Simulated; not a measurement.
**HfO2: field-gradient calculation**

HfO2 (I4/mmm, 3 atoms in the cell), computed with DFT, PBE, PAW with the program's default frozen-core files, scalar-relativistic, no spin polarisation.

The structure derives from an entry of the Crystallography Open Database. It belongs to a series of runs on one base structure; here: zz strain of -2 %, PAW files. Figures and captions count atoms from 1; the log counts them from 0 in places.

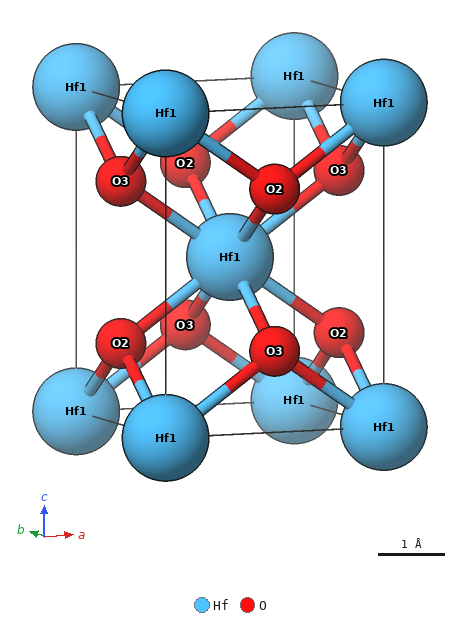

Fig. 1: The input geometry (ball-and-stick view of the cell 2 times as large as that of the calculation, set on its symmetry axes, seen slightly off an axis; atoms are numbered from 1 in the order of the input). Near neighbours in the crystal (not all of them lie inside the picture): Hf has 8 O at 2.20 Å; O has 4 Hf at 2.20 Å.

## Summary

| quantity | value |
| --- | --- |
| outcome | converged |
| space group (tolerance 0.01 Å) | I4/mmm (139) |
| electrons treated | 38 |
| free energy | −16861.3948 eV |
| Fermi energy | 17.865 eV |
| gap on the k-point mesh | 3.67 eV |
| pressure | 2.52 GPa |
| field gradient V_zz (10²¹ V/m²) | Hf 2.45, O −0.72, O −0.72 |
| largest force (length of the vector) | under 0.001 eV/Å |
| hardware | 1 thread of Intel Xeon (Granite Rapids), 64 GiB of memory available, shared host |
| wall time | 3.1 s |
| peak memory | 0.47 GiB |

## Notes

Warnings of the run: the field gradients leave out spin–orbit coupling. Spin–orbit coupling is left out, which matters for Hf.

## Input
```yaml
crystal:
  lattice:
    - [0.0, 2.5575, 2.50635]
    - [2.5575, 0.0, 2.50635]
    - [2.5575, 2.5575, 0.0]
  atoms:
    - { symbol: Hf, position: [0.0, 0.0, 0.0] }
    - { symbol: O, position: [0.25, 0.25, 0.25] }
    - { symbol: O, position: [0.75, 0.75, 0.75] }
kpoints:
  mp_grid: { grid: [9, 9, 9] }
scf:
  occupations: { method: fermi_dirac, width: 0.01 }
hamiltonian:
  xc: pbe
  pseudopotentials: { kind: paw }
output:
  forces: true
  stress: true
  eigenvalues: true
  efg: { contact_densities: true }
  write_density: true
  write_potential: true
  elf: true
  volumetric_format: npy
```

Run as:
```bash
dft run input.yaml --threads 1 --pin off --max-ram 4096MiB --backend cpu --events-out ev --progress --plain --runs-dir out
```

## Log
```
Hf: output.efg is read without spin–orbit coupling, which moves field gradients at and beside such atoms by some per cent and up to a factor of two; PAW files take it under magnetization.noncollinear and magnetization.spin_orbit
Engine: dft, x86_64-unknown-linux-gnu
Pseudopotentials: kind: paw
Pseudopotential: Hf, paw, valence charge 26, recommended cutoff 420 eV (normal), Hf.paw
Pseudopotential: O, paw, valence charge 6, recommended cutoff 420 eV (normal), O.paw
Functional definition: PBE
  parameter kappa = 0.804
  parameter beta = 0.06672455060314922
  exchange = pbe_x(kappa = kappa, mu = beta*pi^2/3)
  correlation = pbe_c(beta = beta)
Crystal: 3 atoms, lattice volume = 32.787 Å³
Basis set: ecut = 420 eV, 629 PW (Γ), exchange–correlation on 48×48×50 points (8 copies of the dense FFT grid, shifted against one another)
Bands: 23, of which v1, the nominal top of the filled ones, is band 19 counted from 1 (18 counted from 0)
Symmetry: 16 space group operations
Space group: I4/mmm (ITA 139), of the structure as read, at distance tolerance 3.2e-5 Å
k-points: 75 of 729
Non-local potential: Hf, projectors of the file, l = 0: 3, l = 1: 2, l = 2: 2, l = 3: 3
Non-local potential: O, projectors of the file, l = 0: 2, l = 1: 2, l = 2: 1
PAW form: soft (Blöchl's): semilocal exchange-correlation on the pseudo side does not see the compensation charge
PAW one-centre angular grid: Hf, 590 points (default); XC on 64 Gauss nodes
PAW one-centre angular grid: O, 110 points (default); XC on 64 Gauss nodes
Initial density: superposition of atomic densities (neutral atoms: chi_scale 0, normalization atom), corrected by the library's trained network
Initial wavefunctions: pseudopotential atomic-orbital guess
Functional: x = pbe(κ = 0.804, μ = 0.2195149727645171), c = pbe(β = 0.06672455060314922)
SCF iter   1: F=—  HF=-16861.393733 eV  |F-HF|=—  |Δ(HF+E_count)|=         —  Δρ=2.49e-3  dr2=1.46e-3  ethr=1.77e-3  ⟨swp⟩=4.9  Hψ=6466  notcnv=0
preconditioner: auto → none  [insulator: Δε(μ)=3.703 eV  Ē_g=18.243 eV  σ=0.010 eV  W_gap=1.00  n_scr=14 (ndim 8)  ℏωp=38.9 eV  f_vac=0.064  D(μ)=0.00/eV (n_scr^D=0)  ε∞_Penn≈5.5]
SCF iter   2: F=—  HF=-16861.394716 eV  |F-HF|=—  |Δ(HF+E_count)|=   9.83e-4  Δρ=1.87e-3  dr2=8.00e-4  ethr=3.84e-6  ⟨swp⟩=2.0  Hψ=3860  notcnv=0
SCF iter   3: F=—  HF=-16861.394625 eV  |F-HF|=—  |Δ(HF+E_count)|=   9.09e-5  Δρ=7.10e-4  dr2=6.41e-5  ethr=2.11e-6  ⟨swp⟩=2.0  Hψ=2817  notcnv=0
SCF iter   4: F=—  HF=-16861.394800 eV  |F-HF|=—  |Δ(HF+E_count)|=   1.75e-4  Δρ=1.15e-4  dr2=3.33e-6  ethr=1.69e-7  ⟨swp⟩=2.0  Hψ=3359  notcnv=0
SCF iter   5: F=—  HF=-16861.394800 eV  |F-HF|=—  |Δ(HF+E_count)|=   5.45e-7  Δρ=5.80e-5  dr2=7.10e-7  ethr=8.77e-9  ⟨swp⟩=2.0  Hψ=2632  notcnv=0
SCF iter   6: F=-16861.394800 eV  HF=-16861.394800 eV  |F-HF|=2.75e-8  |Δ(HF+E_count)|=   1.08e-7  Δρ=2.45e-5  dr2=9.79e-8  ethr=2.63e-10  ⟨swp⟩=6.4  Hψ=12394  notcnv=0
SCF 1 converged in 6 iterations: F = -16861.394800 eV  dr2 = 9.79e-8
  greatest PAW one-centre occupation: 0.999 electrons in one spin orbital (limit 2), on the Hf atom at site 0 (counted from 0), in its partial waves of l = 3
```

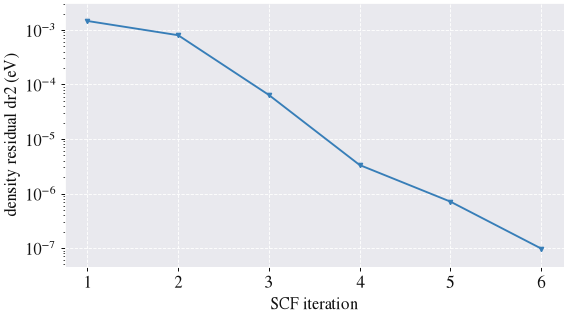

Fig. 2: Convergence of the self-consistent field: density residual dr2 against the SCF iteration. The residual falls at every step.

```
SCF converged after 6 iterations
Free energy (F): -16861.394800 eV
Harris-Foulkes:  -16861.394800 eV  (|F-HF|=2.75e-8)
Internal energy: -16861.394800 eV  (E = F + TS)
E sigma→0 (E₀):  -16861.394800 eV
Fermi energy:    17.864976 eV
--- Per-component energies (eV) ---
  E_band       = 48.483268
  E_kinetic    = 771.703819
  E_local      = -5753.387916  (includes V_loc(G=0)·N_el)
  E_nonlocal   = -1147.322975
  E_hartree    = 2638.501350
  E_xc         = -447.831855
  E_vxc        = -454.934310  (∫ρ·V_xc dr)
  E_paw        = -7242.616130  (= ΣΔE_a)
  E_vpaw       = 1355.399911  (= ΣTr[D̂ρ^β])
  E_aug_tail   = 0.004985  (compensation charges beyond the density's cutoff)
  E_ewald      = -5680.446077
  E_smearing   = -0.000000  (= −TS)
  E_closure    = -0.000000  (closes the sum)
  Σ components = -16861.394800   (vs F -16861.394800, Δ=0.00e0)
--- Forces (eV/Å), atoms counted from 1 ---
  atom   1  Hf     0.00000000     0.00000000     0.00000000
  atom   2  O      0.00000000     0.00000000     0.00000000
  atom   3  O     -0.00000000     0.00000000     0.00000000
  max |Σ_I F_I| component: 0.00e0 eV/Å
--- Stress (GPa, compression-positive) ---
       -0.545794       0.000000       0.000000
        0.000000      -0.545794       0.000000
        0.000000       0.000000       8.645764
  P = ⅓ Tr σ = 2.5181 GPa (25.181 kbar)
--- PAW observables at the nuclei: V_zz in 10²¹ V/m², potentials from the cell's mean, atoms counted from 1 ---
  atom   1  Hf V_zz =    +2.454628   η = 0.0000   by run symmetry: allowed
            electrostatic potential = -14180.518978 V   contact ρ = 7528561.279263 e/Å³
  atom   2  O  V_zz =    -0.720273   η = 0.0000   by run symmetry: allowed
            electrostatic potential = -631.753921 V   contact ρ = 2156.333949 e/Å³
  atom   3  O  V_zz =    -0.720273   η = 0.0000   by run symmetry: allowed
            electrostatic potential = -631.753921 V   contact ρ = 2156.333949 e/Å³
--- Band table (eV; the first three rows and the last of 75) ---
  k-point 0: bands = ["-45.1323", "-13.6769", "-13.6623", "-13.6623", "-2.8044", "0.0258", "4.9738", "4.9757", "4.9757", "5.0405", "5.0405", "5.0409", "5.2450", "10.5626", "10.5886", "10.5886", "15.2294", "15.2294", "15.4986", "19.6933", "19.8791", "21.6901", "26.2714"]
  k-point 1: bands = ["-45.1307", "-13.7221", "-13.6762", "-13.6686", "-2.6419", "-0.0874", "4.9762", "4.9782", "4.9789", "5.0359", "5.0363", "5.0408", "5.2081", "10.6957", "10.7074", "10.9218", "14.8947", "15.0042", "15.2250", "19.9387", "20.1025", "22.1838", "25.7119"]
  k-point 2: bands = ["-45.1267", "-13.8532", "-13.6906", "-13.6845", "-2.2353", "-0.3407", "4.9821", "4.9837", "4.9884", "5.0260", "5.0269", "5.0411", "5.1361", "11.0090", "11.0199", "11.7512", "14.1345", "14.5575", "14.7134", "20.3819", "20.4743", "22.9082", "25.0346"]
  k-point 74: bands = ["-45.1135", "-14.1096", "-13.8155", "-13.7860", "-1.1381", "-0.6731", "4.9963", "4.9978", "5.0067", "5.0113", "5.0174", "5.0203", "5.0527", "9.5979", "12.2968", "12.4720", "14.1556", "14.3630", "16.0231", "19.8619", "21.3972", "22.7468", "23.8916"]
```

## File rho_z.tsv
```
# z_ang	rho[e/angstrom^3]
# format = dft-planar-average/11
# lattice	0.000000000	2.557500000	2.506350000
# lattice	2.557500000	0.000000000	2.506350000
# lattice	2.557500000	2.557500000	0.000000000
# sites	3
# site	72	0.000000000	0.000000000	0.000000000
# site	8	1.278750000	1.278750000	1.253175000
# site	8	3.836250000	3.836250000	3.759525000
0.000000	2.611201e0
0.144674	2.497497e0
0.289348	2.201912e0
0.434022	1.827965e0
0.578696	1.472957e0
0.723370	1.187624e0
0.868044	9.745378e-1
1.012718	8.091830e-1
1.157392	6.645407e-1
1.302066	5.284847e-1
1.446740	4.092940e-1
1.591415	3.245995e-1
1.736089	2.832100e-1
1.880763	2.832100e-1
2.025437	3.245995e-1
2.170111	4.092940e-1
2.314785	5.284847e-1
2.459459	6.645407e-1
2.604133	8.091830e-1
2.748807	9.745378e-1
2.893481	1.187624e0
3.038155	1.472957e0
3.182829	1.827965e0
3.327503	2.201912e0
3.472177	2.497497e0
```

## File v_z.tsv
```
# z_ang	v_es[eV]	v_tot[eV]
# format = dft-planar-average/11
# xc	pbe
# density_cutoff_ev	1680
# datasets	Hf=:simpson_from_first_knot:soft	O=:simpson_from_first_knot:soft
# lattice	0.000000000	2.557500000	2.506350000
# lattice	2.557500000	0.000000000	2.506350000
# lattice	2.557500000	2.557500000	0.000000000
# sites	3
# site	72	0.000000000	0.000000000	0.000000000
# site	8	1.278750000	1.278750000	1.253175000
# site	8	3.836250000	3.836250000	3.759525000
0.000000	6.407025e0	-8.246463e0
0.144674	6.018423e0	-8.564610e0
0.289348	5.366948e0	-8.953513e0
0.434022	5.012441e0	-8.878968e0
0.578696	5.173849e0	-8.183864e0
0.723370	5.955878e0	-6.778208e0
0.868044	7.368876e0	-4.717211e0
1.012718	9.242598e0	-2.121652e0
1.157392	1.134297e1	6.872383e-1
1.302066	1.341801e1	3.223777e0
1.446740	1.534608e1	5.528266e0
1.591415	1.702843e1	7.603102e0
1.736089	1.819445e1	8.959335e0
1.880763	1.819445e1	8.959335e0
2.025437	1.702843e1	7.603102e0
2.170111	1.534608e1	5.528266e0
2.314785	1.341801e1	3.223777e0
2.459459	1.134297e1	6.872383e-1
2.604133	9.242598e0	-2.121652e0
2.748807	7.368876e0	-4.717211e0
2.893481	5.955878e0	-6.778208e0
3.038155	5.173849e0	-8.183864e0
3.182829	5.012441e0	-8.878968e0
3.327503	5.366948e0	-8.953513e0
3.472177	6.018423e0	-8.564610e0
```

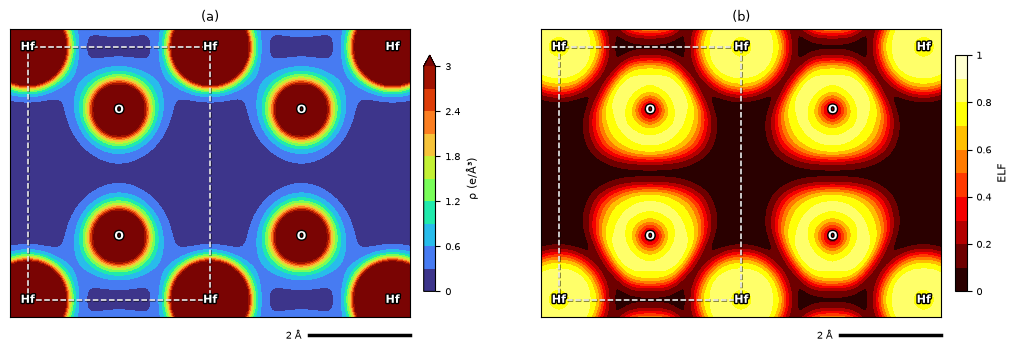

Fig. 3: (a) valence pseudo-density; (b) ELF on the (010) plane of the conventional cell. The section cuts through Hf and O sites. Hf–O (2.20 Å): the density is about 0.57 e/Å³ at the midpoint; the ELF peaks at about 0.85 in the valence shell of O, 0.6 Å from its nucleus, and drops to about 0.15 between the two atoms. Away from the nuclei the density in this plane falls to 0.02 e/Å³ at its lowest. The strong features right at Hf lie inside the PAW spheres (semicore, d or f shells) and say nothing about bonding. Core electrons are frozen (PAW), so the fields are smoothed inside the atomic spheres.

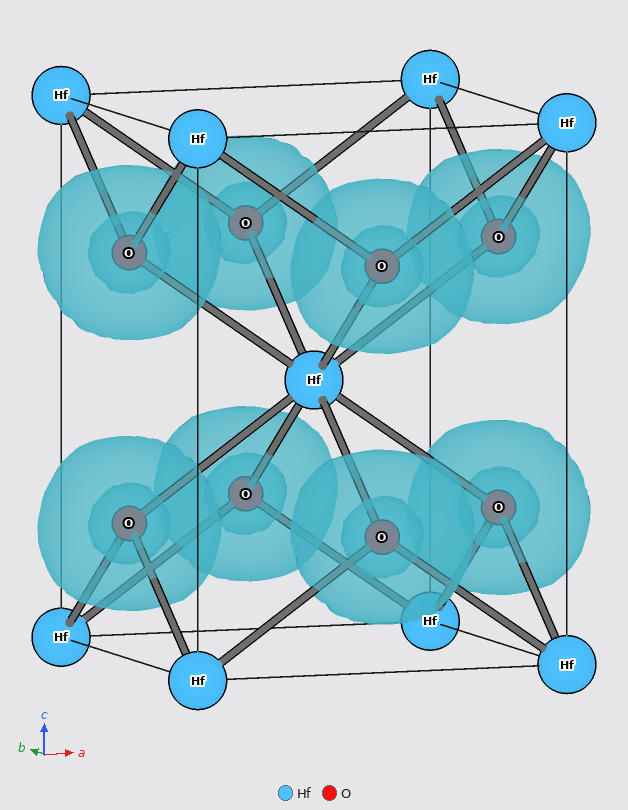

Fig. 4: Isosurface of the ELF at 0.7 (cyan), seen slightly off an axis. Only the valence region is drawn (cores and ρ < 0.01 e/Å³ removed). Sticks mark near contacts. The outline is the cell set on symmetry axes. Along the contacts the grid gives the following. Hf–O (2.20 Å): the ELF peaks at about 0.85 in the valence shell of O, 0.6 Å from its nucleus, and drops to about 0.15 between the two atoms.
